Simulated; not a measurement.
# CH6B2O: trial inputs and their diagnosis

3 inputs were typed for CH6B2O. Each is run as it stands; the log then has to tell whether the result can be used.

Computed with an electronic-structure code, Gaussian basis. Level: the settings change from run to run.

**1. The molecule**

The structure was relaxed beforehand with PBE0-D4 in a triple-zeta def2 set.

SMILES `BB(C)O`, 10 atoms, charge 0, spin multiplicity 1.

Atoms are counted from 1 here; the program's logs count them from 0.

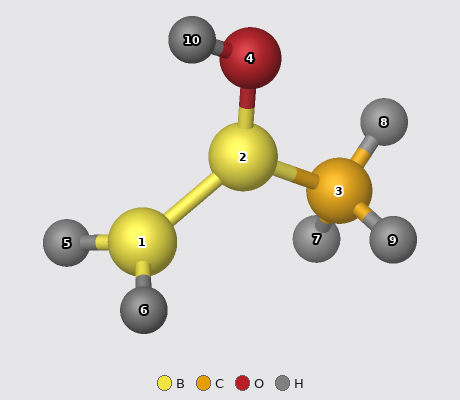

The structure; boron yellow, carbon amber, oxygen red, hydrogen grey; atoms are numbered from 1 in the order of the file.

Geometry (Å):

```xyz
10

B    -1.1574    0.8268   -0.6221
B     0.2894    0.0459   -0.2710
C     0.3773   -0.8347    1.0322
O     1.4326    0.1178   -1.0179
H    -2.0104    0.3121   -1.2922
H    -1.4404    1.8989   -0.1622
H    -0.5465   -1.3710    1.2659
H     1.2004   -1.5525    0.9757
H     0.5727   -0.1745    1.8867
H     1.3653    0.6798   -1.7923
```

**2. Try 1**

in.yaml reads:

```yaml
crystal:
  periodic: [true, true, true]
  atoms:
    - {symbol: B, position_ang: [-1.157384, 0.826847, -0.622105]}
    - {symbol: B, position_ang: [0.289403, 0.045904, -0.271047]}
    - {symbol: C, position_ang: [0.377312, -0.834654, 1.032241]}
    - {symbol: O, position_ang: [1.432597, 0.117828, -1.017867]}
    - {symbol: H, position_ang: [-2.010441, 0.312082, -1.292162]}
    - {symbol: H, position_ang: [-1.440363, 1.898922, -0.162158]}
    - {symbol: H, position_ang: [-0.546496, -1.370995, 1.265904]}
    - {symbol: H, position_ang: [1.200401, -1.552476, 0.975699]}
    - {symbol: H, position_ang: [0.572651, -0.174460, 1.886722]}
    - {symbol: H, position_ang: [1.365320, 0.679802, -1.792327]}
basis:
  gaussian: {orbitals: def2-mTZVP}
hamiltonian: {xc: {name: HF}}
correlation: {method: mp2}
output: {forces: true}
```

Launch:

```bash
$ dft run in.yaml --threads 2 --pin off --events-out ev --progress --plain --max-ram 4352MiB
```

Output:

```text
Error: YAML parse error: error: line 2 column 3: crystal: missing field `lattice` (a structure is typed as `lattice` and `atoms`, a molecule's as `atoms` in Å alone, or read from a run's directory, `checkpoint`)
 --> <input>:2:3
  |
1 | crystal:
2 |   periodic: [true, true, true]
  |   ^ crystal: missing field `lattice` (a structure is typed as `lattice` and `atoms`, a molecule's as `atoms` in Å alone, or read from a run's directory, `checkpoint`)
3 |   atoms:
4 |     - {symbol: B, position_ang: [-1.157384, 0.826847, -0.622105]}
  |
```

Wall time 0.05 s (2 threads of Arm Neoverse V1, shared host).

What is wrong: The program refused the input. The molecule is marked periodic without a cell. Fix: set periodic to false, or give a lattice.

**3. Try 2**

in.yaml reads:

```yaml
crystal:
  periodic: [false, false, false]
  atoms:
    - {symbol: B, position_ang: [-0.810169, 0.496108, -0.435474]}
    - {symbol: B, position_ang: [0.173642, 0.027542, -0.162628]}
    - {symbol: C, position_ang: [0.226387, -0.584258, 0.722569]}
    - {symbol: O, position_ang: [0.859558, 0.070697, -0.610720]}
    - {symbol: H, position_ang: [-1.407309, 0.218457, -0.904513]}
    - {symbol: H, position_ang: [-0.864218, 1.329245, -0.113511]}
    - {symbol: H, position_ang: [-0.327898, -0.959696, 0.759542]}
    - {symbol: H, position_ang: [0.840281, -1.086733, 0.682990]}
    - {symbol: H, position_ang: [0.343591, -0.122122, 1.132033]}
    - {symbol: H, position_ang: [0.955724, 0.407881, -1.254629]}
basis:
  gaussian: {orbitals: "6-31++G**"}
hamiltonian: {xc: {name: wB97X-V}}
accuracy: high
output: {forces: true}
```

Same command.

Output:

```text
Functional definition: wB97X-V
  name "wB97X-V"
  cite "Mardirossian & Head-Gordon, Phys. Chem. Chem. Phys. 16, 9904 (2014) doi:10.1039/C3CP54374A"
  cite "Becke, J. Chem. Phys. 107, 8554 (1997) doi:10.1063/1.475007"
  cite "Vydrov & Van Voorhis, J. Chem. Phys. 133, 244103 (2010) doi:10.1063/1.3521275"
  parameter omega = 0.3/bohr
  parameter cx = 0.167
  parameter cx1 = 0.603
  parameter cx2 = 1.194
  parameter css0 = 0.556
  parameter css1 = -0.257
  parameter cos0 = 1.219
  parameter cos1 = -1.850
  parameter b = 6.0
  parameter c = 0.01
  exchange = spin_sum(e_x_unif_sr(omega)*poly(b97_u_x, 1 - cx, cx1, cx2)) + cx*exact_x_sr(omega) + exact_x_lr(omega)
  correlation = spin_sum(e_c_pw_same_spin*poly(b97_u_same, css0, css1))
      + integral(e_c_pw_opposite_spin*poly(b97_u_opposite, cos0, cos1)) + vv10(b, c)
2230 factors; integrals over basis functions are off by at most 3.6e-9 eV
370 factors; integrals over basis functions are off by at most 2.1e-9 eV
mean field evaluation 1: about -4441.4512 eV, gradient 1.1e2 eV
mean field evaluation 2: about -4414.1331 eV, gradient 1.3e2 eV
mean field evaluation 4: about -4462.5231 eV, gradient 4.9e0 eV
mean field evaluation 8: about -4462.6015 eV, gradient 6.2e-1 eV
mean field evaluation 16: about -4462.6042 eV, gradient 1.4e-3 eV
mean field -4462.60422058 eV, -163.9976802446 hartree, gradient 3.2e-8 eV, S^2 0.000000; 0 other end points of the search recorded, 0 dependent functions left out
the calculation of the forces begins
reference -4462.60422025 eV, -163.9976802323 hartree; 15, 15 occupied and 97, 97 virtual orbitals, 2230 factors
Total energy: -4462.60422025 eV, -163.9976802323 hartree
Atom 0 at    -0.810169     0.496108    -0.435474 Å, force   -14.898039    11.907530     1.534884 eV/Å
Atom 1 at     0.173642     0.027542    -0.162628 Å, force   -92.023167    -1.961006    53.336638 eV/Å
Atom 2 at     0.226387    -0.584258     0.722569 Å, force    11.945277   -33.605574    -9.046027 eV/Å
Atom 3 at     0.859558     0.070697    -0.610720 Å, force   125.640792    -0.792380   -64.770172 eV/Å
Atom 4 at    -1.407309     0.218457    -0.904513 Å, force   -19.921253    -9.310426   -15.578051 eV/Å
Atom 5 at    -0.864218     1.329245    -0.113511 Å, force    -1.706139    14.931154     5.800913 eV/Å
Atom 6 at    -0.327898    -0.959696     0.759542 Å, force   -46.558418   -31.221631     6.004840 eV/Å
Atom 7 at     0.840281    -1.086733     0.682990 Å, force    19.286388   -15.614454    -1.042893 eV/Å
Atom 8 at     0.343591    -0.122122     1.132033 Å, force    12.696298    52.291606    49.449060 eV/Å
Atom 9 at     0.955724     0.407881    -1.254629 Å, force     5.538259    13.375183   -25.689192 eV/Å
Dipole moment:     0.096086     0.127203    -0.268151 e Å
```

Wall time 58 s (2 threads of Arm Neoverse V1, shared host); peak memory 0.56 GiB.

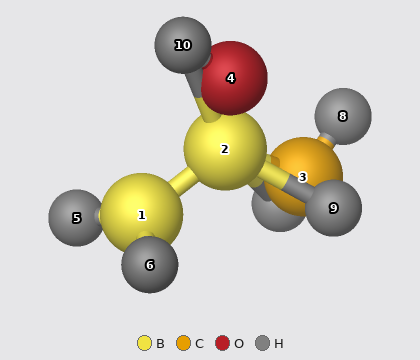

The geometry of this input.

Diagnosis: The run converged, but a converged run isn't a right one. The geometry is squeezed well below its size. The shortest distance is 0.63 Å (C3–H9), against 0.96 Å in the relaxed molecule. Its energy is no property of the relaxed molecule. Cure: use the relaxed coordinates.

**4. Try 3**

in.yaml reads:

```yaml
crystal:
  periodic: [false, false, false]
  atoms:
    - {symbol: B, position_ang: [-2.546246, 1.819064, -1.368631]}
    - {symbol: B, position_ang: [0.636686, 0.100989, -0.596303]}
    - {symbol: C, position_ang: [0.830087, -1.836239, 2.270931]}
    - {symbol: O, position_ang: [3.151714, 0.259222, -2.239307]}
    - {symbol: H, position_ang: [-4.422971, 0.686581, -2.842756]}
    - {symbol: H, position_ang: [-3.168799, 4.177628, -0.356748]}
    - {symbol: H, position_ang: [-1.202292, -3.016189, 2.784989]}
    - {symbol: H, position_ang: [2.640882, -3.415448, 2.146539]}
    - {symbol: H, position_ang: [1.259833, -0.383811, 4.150787]}
    - {symbol: H, position_ang: [3.003704, 1.495563, -3.943120]}
basis:
  gaussian: {orbitals: aug-pcseg-2, nuclear_model: gaussian}
hamiltonian: {xc: {name: BHLYP}, dispersion: d4}
```

The command is unchanged.

Output:

```text
Functional definition: BHLYP
  name "BHLYP"
  cite "Becke, J. Chem. Phys. 98, 1372 (1993) doi:10.1063/1.464304"
  cite "Becke, Phys. Rev. A 38, 3098 (1988) doi:10.1103/PhysRevA.38.3098"
  cite "Lee, Yang & Parr, Phys. Rev. B 37, 785 (1988) doi:10.1103/PhysRevB.37.785"
  parameter a = 0.5
  exchange = (1 - a)*b88_x + a*exact_x
  correlation = lyp_c
1278 factors; their error is unknown
mean field evaluation 1: about -4467.5656 eV, gradient 7.8e1 eV
mean field evaluation 2: about -3940.3271 eV, gradient 2.5e2 eV
mean field evaluation 4: about -4366.3702 eV, gradient 1.1e2 eV
mean field evaluation 8: about -4489.3551 eV, gradient 6.6e-1 eV
mean field evaluation 16: about -4489.3702 eV, gradient 2.5e-5 eV
mean field evaluation 32: about -4488.4789 eV, gradient 1.6e1 eV
mean field -4489.37023620 eV, -164.9813131758 hartree, gradient 2.6e-5 eV, S^2 0.000000; 4 other end points of the search recorded, 0 dependent functions left out
reference -4489.37062912 eV, -164.9813276156 hartree; 15, 15 occupied and 307, 307 virtual orbitals, 1278 factors
Total energy: -4489.49757861 eV, -164.9859929233 hartree
```

Wall time 25 s (2 threads of Arm Neoverse V1, shared host); peak memory 0.97 GiB.

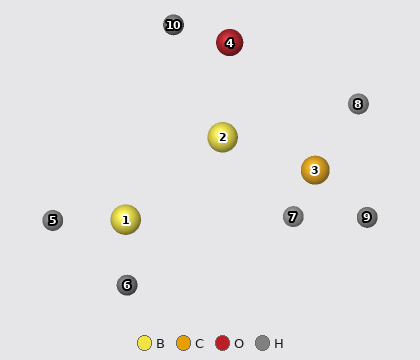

The geometry of this input.

Diagnosis: It ended without an error, which proves nothing about the input. The geometry is stretched to more than twice its size. The shortest distance is 2.11 Å (O4–H10), against 0.96 Å in the relaxed molecule. Its energy is no property of the relaxed molecule. To mend it, use the relaxed coordinates.

**5. How the tries ended**

```csv
try,level,ended,cause,time
1,MP2/def2-mTZVP,refused,the molecule is marked periodic without a cell,0.05 s
2,wB97X-V/6-31++G**,converged,the geometry is squeezed well below its size,58 s
3,BHLYP/aug-pcseg-2,converged,the geometry is stretched to more than twice its size,25 s
```

**Reading.** 1 refused, 2 converged. A refusal costs next to no computing time. The dangerous case is the input that converges on a wrong geometry, charge, spin, basis or grid: often only a look at the input shows it.
